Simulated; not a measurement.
CrO2: phonon calculation (part 1 of 2)

System: CrO2 (P4₂/mnm, 6 atoms in the cell).
Method: DFT, PBEsol, PAW with the program's default frozen-core files, scalar-relativistic; harmonic phonons by finite displacements, spin-polarised.

The structure derives from an entry of the Crystallography Open Database. It belongs to a series of runs on one base structure; here: volume scaled by 0.980, PAW files. Figures and captions count atoms from 1; the log counts them from 0 in places.

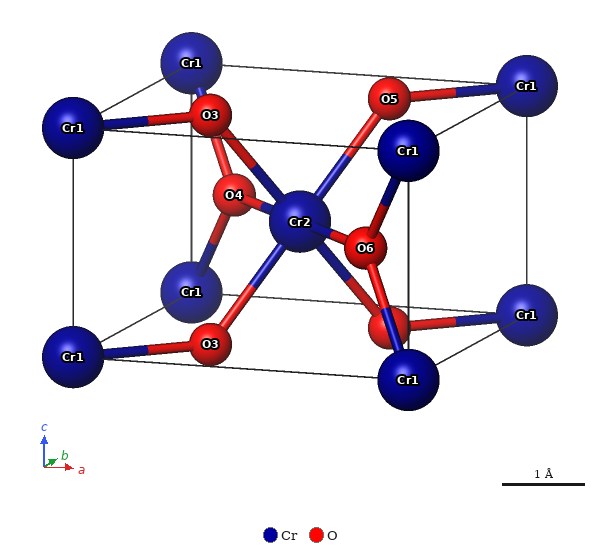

The structure as given in the input (ball-and-stick view of the cell of the calculation, seen slightly off an axis; atoms are numbered from 1 in the order of the input). Near neighbours in the crystal (not all of them lie inside the picture): Cr has 6 O at 1.87 to 1.88 Å; O has 3 Cr at 1.87 to 1.88 Å.

### The input
```yaml
crystal:
  lattice:
    - [4.36457946084, 0.0, 0.0]
    - [0.0, 4.36457946084, 0.0]
    - [0.0, 0.0, 2.86625396357]
  atoms:
    - { symbol: Cr, position: [0.0, 0.0, 0.0], spin: 1.7 }
    - { symbol: Cr, position: [0.5, 0.5, 0.5], spin: 1.7 }
    - { symbol: O, position: [0.302717728348, 0.302717728348, 0.0] }
    - { symbol: O, position: [0.197282271652, 0.802717728348, 0.5] }
    - { symbol: O, position: [0.697282271652, 0.697282271652, 0.0] }
    - { symbol: O, position: [0.802717728348, 0.197282271652, 0.5] }
magnetization:
  spin_polarized: true
kpoints:
  mp_grid: { grid: [8, 8, 10] }
scf:
  occupations: { method: fermi_dirac, width: 0.1 }
hamiltonian:
  xc: pbesol
  pseudopotentials: { kind: paw }
phonons:
  supercell: [1, 1, 1]
```

Launch command:
```bash
dft run input.yaml --threads 2 --pin off --max-ram 10240MiB --backend cpu --events-out ev --progress --plain --runs-dir out
```

### Output
```
Engine: dft, x86_64-unknown-linux-gnu
Pseudopotentials: kind: paw
Pseudopotential: Cr, paw, valence charge 14, recommended cutoff 420 eV (normal), Cr.paw
Pseudopotential: O, paw, valence charge 6, recommended cutoff 420 eV (normal), O.paw
Functional definition: PBEsol
  exchange = pbesol_x
  correlation = pbesol_c
Crystal: 6 atoms, lattice volume = 54.601 Å³
Basis set: ecut = 420 eV, 1073 PW (Γ), exchange–correlation on 60×60×40 points (8 copies of the dense FFT grid, shifted against one another)
Bands: 34, of which v1, the nominal top of the filled ones, is band 26 counted from 1 (25 counted from 0)
Symmetry: 16 space group operations
Space group: P42/mnm (ITA 136), of the structure as read, at distance tolerance 3.8e-5 Å
Magnetic group: BNS 136.495 (UNI 1155), of the structure as read, at distance tolerance 3.8e-5 Å
k-points: 90 of 640
Non-local potential: Cr, projectors of the file, l = 0: 3, l = 1: 2, l = 2: 3, l = 3: 1
Non-local potential: O, projectors of the file, l = 0: 2, l = 1: 2, l = 2: 1
PAW form: soft (Blöchl's): semilocal exchange-correlation on the pseudo side does not see the compensation charge
PAW frozen core: Cr, regenerated for the run's functional, and the local potential with it (the file was generated under x = pbe(κ = 0.804, μ = 0.2195149727645171), c = pbe(β = 0.06672455060314922))
PAW frozen core: O, regenerated for the run's functional, and the local potential with it (the file was generated under x = pbe(κ = 0.804, μ = 0.2195149727645171), c = pbe(β = 0.06672455060314922))
PAW one-centre angular grid: Cr, 590 points (default); XC on 64 Gauss nodes
PAW one-centre angular grid: O, 110 points (default); XC on 64 Gauss nodes
Initial density: superposition of atomic densities (chi_scale 0.1, normalization cell, long waves kept (reshape's long-wave potential 0.00 eV rms))
Starting moments: Σ|m| = 3.4 μB on 2 of 6 sites
Initial wavefunctions: pseudopotential atomic-orbital guess
Functional: x = pbesol(κ = 0.804, μ = 0.12345679012345678), c = pbesol(β = 0.046)
SCF 1 converged in 10 iterations: F = -8943.359510 eV  dr2 = 6.40e-9
  greatest PAW one-centre occupation: 1.000 electrons in one spin orbital (limit 2), on the Cr atom at site 1 (counted from 0), in its partial waves of l = 0
a single point of the input's cell can leave the moments in the input for a lower state (scf.lower_state_search): this run first made a single point of its cell. This run's own SCFs start from the density of the state that the single point found, with the moments in the input. The single point stayed on the moments in the input.
Initial density: read from a saved state, or passed on in memory by an earlier SCF of this step, an earlier step, the calling program or the single point that the run made first
Stability of the state it starts from, as read at its close in the collinear treatment: not read negative (Ritz values of 1 − χ₀K, real part plus size of imaginary part, from 0.85 to 0.96, by its mixing steps under the symmetry group of the SCF that read it); its run was given moments
Starting moments: Σ|m| = 3.4 μB on 2 of 6 sites; this step starts from the density that it was given
iter 1 solved again at ethr=1.10e-7 eV; its pass at ethr=3.10e-3 eV (dr2=5.74e-5 eV) is discarded
SCF iter   1: F=—  HF=-8943.359515 eV  |F-HF|=—  |Δ(HF+E_count)|=         —  Δρ=1.31e-6 (↑1.31e-6 ↓1.17e-6)  dr2=2.68e-9  dr2_m=3.25e-11  M=3.998 μB ∫|m|=4.427 μB  β_m=0.65  ethr=1.10e-7  ⟨swp⟩=3.2  Hψ=37047  notcnv=0
eigensolver tolerance schedule: the retry pair's looser diagonalisation over-reported the residual by 21398.80 of it (diagonalisation noise at 3.20 of the residual, at the tolerance the schedule requests for it); recorded, not acted on — ethr = c·dr2/N_el stays at c = 1.0e-1
preconditioner: auto → Kerker (q_TF=auto, 2.432 Å⁻¹)  [metal: Δε(μ)=0.013 eV  Ē_g=9.859 eV  σ=0.100 eV  W_gap=0.03  n_scr=10 (ndim 8)  ℏωp=30.2 eV  f_vac=0.010  D(μ)=1.62/eV (n_scr^D=10)]
spin=Collinear: Kerker preconditioning applied to the charge; magnetization (m = ρ↑ − ρ↓) channel mixes plain (no charge-response kernel on spin).
SCF iter   2: F=—  HF=-8943.359510 eV  |F-HF|=—  |Δ(HF+E_count)|=   5.02e-6  Δρ=9.60e-7 (↑7.39e-7 ↓9.60e-7)  dr2=1.03e-9  dr2_m=6.93e-11  M=3.998 μB ∫|m|=4.427 μB  β_m=0.65  ethr=5.16e-12  ⟨swp⟩=3.2  Hψ=12836  notcnv=0
SCF iter   3: F=—  HF=-8943.359510 eV  |F-HF|=—  |Δ(HF+E_count)|=  2.98e-10  Δρ=4.46e-7 (↑4.11e-7 ↓4.46e-7)  dr2=2.78e-10  dr2_m=1.93e-11  M=3.998 μB ∫|m|=4.427 μB  β_m=0.82  ethr=1.98e-12  ⟨swp⟩=2.3  Hψ=8754  notcnv=0
SCF iter   4: F=-8943.359510 eV  HF=-8943.359510 eV  |F-HF|=4.18e-11  |Δ(HF+E_count)|=  1.96e-10  Δρ=1.76e-7 (↑1.62e-7 ↓1.76e-7)  dr2=5.72e-11  dr2_m=3.84e-13  M=3.998 μB ∫|m|=4.427 μB  ethr=1.00e-12  ⟨swp⟩=2.4  Hψ=20620  notcnv=0
SCF 2 converged in 4 iterations: F = -8943.359510 eV  dr2 = 5.72e-11
Symmetry: 4 space group operations
k-points: 126 of 640 (time reversal used)
Initial density: handed on by an earlier stage of this run
Initial wavefunctions: those handed on with the density
iter 1 solved again at ethr=3.98e-8 eV; its pass at ethr=3.10e-3 eV (dr2=2.07e-5 eV) is discarded
SCF iter   1: F=—  HF=-8943.359455 eV  |F-HF|=—  |Δ(HF+E_count)|=         —  Δρ=1.48e-4 (↑1.48e-4 ↓1.45e-4)  dr2=1.88e-5  dr2_m=4.03e-7  M=3.998 μB ∫|m|=4.427 μB  β_m=0.30  ethr=3.98e-8  ⟨swp⟩=2.2  Hψ=35341  notcnv=0  defer=7
preconditioner: auto → Kerker (q_TF=auto, 2.706 Å⁻¹)  [metal: Δε(μ)=0.013 eV  Ē_g=9.859 eV  σ=0.100 eV  W_gap=0.03  n_scr=18 (ndim 8)  ℏωp=30.2 eV  f_vac=0.010  D(μ)=1.62/eV (n_scr^D=10)]
spin=Collinear: Kerker preconditioning applied to the charge; magnetization (m = ρ↑ − ρ↓) channel mixes plain (no charge-response kernel on spin).
SCF iter   2: F=—  HF=-8943.359454 eV  |F-HF|=—  |Δ(HF+E_count)|=   1.23e-6  Δρ=9.54e-5 (↑9.54e-5 ↓9.30e-5)  dr2=5.70e-6  dr2_m=2.74e-7  M=3.998 μB ∫|m|=4.427 μB  β_m=0.46  ethr=3.62e-8  ⟨swp⟩=1.0  Hψ=8567  notcnv=0  defer=7
SCF iter   3: F=—  HF=-8943.359455 eV  |F-HF|=—  |Δ(HF+E_count)|=   8.56e-7  Δρ=4.10e-5 (↑4.10e-5 ↓4.03e-5)  dr2=1.39e-6  dr2_m=7.00e-8  M=3.998 μB ∫|m|=4.427 μB  β_m=0.61  ethr=1.10e-8  ⟨swp⟩=1.6  Hψ=11030  notcnv=0  defer=7
SCF iter   4: F=—  HF=-8943.359452 eV  |F-HF|=—  |Δ(HF+E_count)|=   2.72e-6  Δρ=3.25e-5 (↑3.25e-5 ↓9.00e-6)  dr2=1.11e-6  dr2_m=8.97e-8  M=3.998 μB ∫|m|=4.427 μB  β_m=0.49  ethr=2.68e-9  ⟨swp⟩=2.0  Hψ=12054  notcnv=0  defer=7
SCF iter   5: F=—  HF=-8943.359452 eV  |F-HF|=—  |Δ(HF+E_count)|=   6.36e-8  Δρ=1.05e-5 (↑1.05e-5 ↓6.94e-6)  dr2=1.46e-7  dr2_m=7.85e-9  M=3.998 μB ∫|m|=4.427 μB  β_m=0.61  ethr=2.14e-9  ⟨swp⟩=1.0  Hψ=8561  notcnv=0  defer=7
SCF iter   6: F=—  HF=-8943.359452 eV  |F-HF|=—  |Δ(HF+E_count)|=   1.20e-8  Δρ=2.53e-6 (↑2.53e-6 ↓2.37e-6)  dr2=1.31e-8  dr2_m=1.78e-10  M=3.998 μB ∫|m|=4.427 μB  β_m=0.74  ethr=2.82e-10  ⟨swp⟩=1.0  Hψ=8679  notcnv=0  defer=7
SCF iter   7: F=—  HF=-8943.359452 eV  |F-HF|=—  |Δ(HF+E_count)|=   1.35e-9  Δρ=2.24e-6 (↑2.24e-6 ↓1.75e-6)  dr2=7.70e-9  dr2_m=7.14e-11  M=3.998 μB ∫|m|=4.427 μB  β_m=0.58  ethr=2.52e-11  ⟨swp⟩=2.4  Hψ=13438  notcnv=0  defer=7
SCF iter   8: F=—  HF=-8943.359452 eV  |F-HF|=—  |Δ(HF+E_count)|=  9.42e-10  Δρ=5.60e-7 (↑5.59e-7 ↓5.60e-7)  dr2=3.34e-10  dr2_m=2.87e-11  M=3.998 μB ∫|m|=4.427 μB  β_m=0.77  ethr=1.48e-11  ⟨swp⟩=1.5  Hψ=9192  notcnv=0  defer=7
SCF iter   9: F=—  HF=-8943.359452 eV  |F-HF|=—  |Δ(HF+E_count)|=   2.48e-9  Δρ=2.43e-7 (↑2.43e-7 ↓1.69e-7)  dr2=5.87e-11  dr2_m=6.62e-12  M=3.998 μB ∫|m|=4.427 μB  β_m=0.79  ethr=1.00e-12  ⟨swp⟩=2.4  Hψ=12532  notcnv=0  defer=7
SCF iter  10: F=—  HF=-8943.359452 eV  |F-HF|=—  |Δ(HF+E_count)|=  1.09e-11  Δρ=1.15e-7 (↑1.14e-7 ↓1.15e-7)  dr2=2.14e-11  dr2_m=6.22e-13  M=3.998 μB ∫|m|=4.427 μB  β_m=0.70  ethr=1.00e-12  ⟨swp⟩=1.0  Hψ=8561  notcnv=0  defer=7
SCF iter  11: F=-8943.359452 eV  HF=-8943.359452 eV  |F-HF|=1.82e-12  |Δ(HF+E_count)|=  3.64e-12  Δρ=4.65e-8 (↑4.65e-8 ↓2.40e-8)  dr2=1.63e-12  dr2_m=2.32e-13  M=3.998 μB ∫|m|=4.427 μB  ethr=1.00e-12  ⟨swp⟩=4.0  Hψ=30989  notcnv=0
SCF 3 converged in 11 iterations: F = -8943.359452 eV  dr2 = 1.63e-12
  greatest PAW one-centre occupation: 1.000 electrons in one spin orbital (limit 2), on the Cr atom at site 0 (counted from 0), in its partial waves of l = 0
Symmetry: 2 space group operations
k-points: 186 of 640 (time reversal used)
iter 1 solved again at ethr=4.09e-8 eV; its pass at ethr=3.10e-3 eV (dr2=2.12e-5 eV) is discarded
SCF iter   1: F=—  HF=-8943.359450 eV  |F-HF|=—  |Δ(HF+E_count)|=         —  Δρ=1.69e-4 (↑1.69e-4 ↓1.64e-4)  dr2=1.74e-5  dr2_m=5.71e-7  M=3.998 μB ∫|m|=4.427 μB  β_m=0.30  ethr=4.09e-8  ⟨swp⟩=2.3  Hψ=52353  notcnv=0  defer=9
spin=Collinear: Kerker preconditioning applied to the charge; magnetization (m = ρ↑ − ρ↓) channel mixes plain (no charge-response kernel on spin).
SCF iter   2: F=—  HF=-8943.359449 eV  |F-HF|=—  |Δ(HF+E_count)|=   5.41e-7  Δρ=1.14e-4 (↑1.14e-4 ↓1.09e-4)  dr2=6.07e-6  dr2_m=3.72e-7  M=3.998 μB ∫|m|=4.427 μB  β_m=0.49  ethr=3.34e-8  ⟨swp⟩=1.0  Hψ=12642  notcnv=0  defer=9
SCF iter   3: F=—  HF=-8943.359449 eV  |F-HF|=—  |Δ(HF+E_count)|=   2.36e-7  Δρ=4.11e-5 (↑4.11e-5 ↓4.08e-5)  dr2=1.03e-6  dr2_m=7.92e-8  M=3.998 μB ∫|m|=4.427 μB  β_m=0.58  ethr=1.17e-8  ⟨swp⟩=1.8  Hψ=17808  notcnv=0  defer=9
SCF iter   4: F=—  HF=-8943.359449 eV  |F-HF|=—  |Δ(HF+E_count)|=   7.20e-7  Δρ=2.72e-5 (↑2.72e-5 ↓9.04e-6)  dr2=8.20e-7  dr2_m=6.58e-8  M=3.998 μB ∫|m|=4.427 μB  β_m=0.52  ethr=1.98e-9  ⟨swp⟩=2.3  Hψ=20396  notcnv=0  defer=9
SCF iter   5: F=—  HF=-8943.359448 eV  |F-HF|=—  |Δ(HF+E_count)|=   3.16e-8  Δρ=1.44e-5 (↑1.44e-5 ↓6.71e-6)  dr2=2.70e-7  dr2_m=1.92e-8  M=3.998 μB ∫|m|=4.427 μB  β_m=0.53  ethr=1.58e-9  ⟨swp⟩=1.0  Hψ=12639  notcnv=0  defer=9
SCF iter   6: F=—  HF=-8943.359448 eV  |F-HF|=—  |Δ(HF+E_count)|=   1.67e-8  Δρ=4.40e-6 (↑4.40e-6 ↓3.00e-6)  dr2=4.47e-8  dr2_m=1.58e-9  M=3.998 μB ∫|m|=4.427 μB  β_m=0.76  ethr=5.18e-10  ⟨swp⟩=1.0  Hψ=12639  notcnv=0  defer=9
SCF iter   7: F=—  HF=-8943.359448 eV  |F-HF|=—  |Δ(HF+E_count)|=   5.69e-9  Δρ=1.45e-6 (↑1.45e-6 ↓1.04e-6)  dr2=4.65e-9  dr2_m=7.30e-11  M=3.998 μB ∫|m|=4.427 μB  β_m=0.73  ethr=8.60e-11  ⟨swp⟩=1.9  Hψ=16477  notcnv=0  defer=9
SCF iter   8: F=—  HF=-8943.359448 eV  |F-HF|=—  |Δ(HF+E_count)|=  4.22e-10  Δρ=1.03e-6 (↑1.03e-6 ↓8.62e-7)  dr2=1.72e-9  dr2_m=3.81e-11  M=3.998 μB ∫|m|=4.427 μB  β_m=0.63  ethr=8.93e-12  ⟨swp⟩=2.5  Hψ=21917  notcnv=0  defer=9
SCF iter   9: F=—  HF=-8943.359448 eV  |F-HF|=—  |Δ(HF+E_count)|=  1.91e-10  Δρ=3.03e-7 (↑3.03e-7 ↓1.89e-7)  dr2=9.89e-11  dr2_m=1.32e-11  M=3.998 μB ∫|m|=4.427 μB  β_m=0.82  ethr=3.31e-12  ⟨swp⟩=1.6  Hψ=14561  notcnv=0  defer=9
SCF iter  10: F=—  HF=-8943.359448 eV  |F-HF|=—  |Δ(HF+E_count)|=  3.82e-11  Δρ=7.86e-8 (↑7.86e-8 ↓7.62e-8)  dr2=8.88e-12  dr2_m=6.12e-13  M=3.998 μB ∫|m|=4.427 μB  β_m=0.83  ethr=1.00e-12  ⟨swp⟩=1.0  Hψ=12639  notcnv=0  defer=9
SCF iter  11: F=—  HF=-8943.359448 eV  |F-HF|=—  |Δ(HF+E_count)|=    0.00e0  Δρ=7.40e-8 (↑7.40e-8 ↓5.67e-8)  dr2=7.81e-12  dr2_m=1.51e-13  M=3.998 μB ∫|m|=4.427 μB  β_m=0.68  ethr=1.00e-12  ⟨swp⟩=5.0  Hψ=43237  notcnv=0
SCF iter  12: F=-8943.359448 eV  HF=-8943.359448 eV  |F-HF|=0.00e0  |Δ(HF+E_count)|=  1.82e-12  Δρ=2.29e-8 (↑2.29e-8 ↓1.45e-8)  dr2=7.69e-13  dr2_m=1.75e-14  M=3.998 μB ∫|m|=4.427 μB  ethr=1.00e-12  ⟨swp⟩=3.3  Hψ=43522  notcnv=0
SCF 4 converged in 12 iterations: F = -8943.359448 eV  dr2 = 7.69e-13
k-points: 204 of 640 (time reversal used)
iter 1 solved again at ethr=3.85e-9 eV; its pass at ethr=3.10e-3 eV (dr2=2.00e-6 eV) is discarded
```

Time and hardware: the PBEsol phonon run behind this took 3.1 min (wall time) on 2 threads of Intel Xeon Platinum 8259CL (Skylake/Cascade Lake), with a peak memory of 1 GiB. The host was shared with other jobs. The program was a development build.
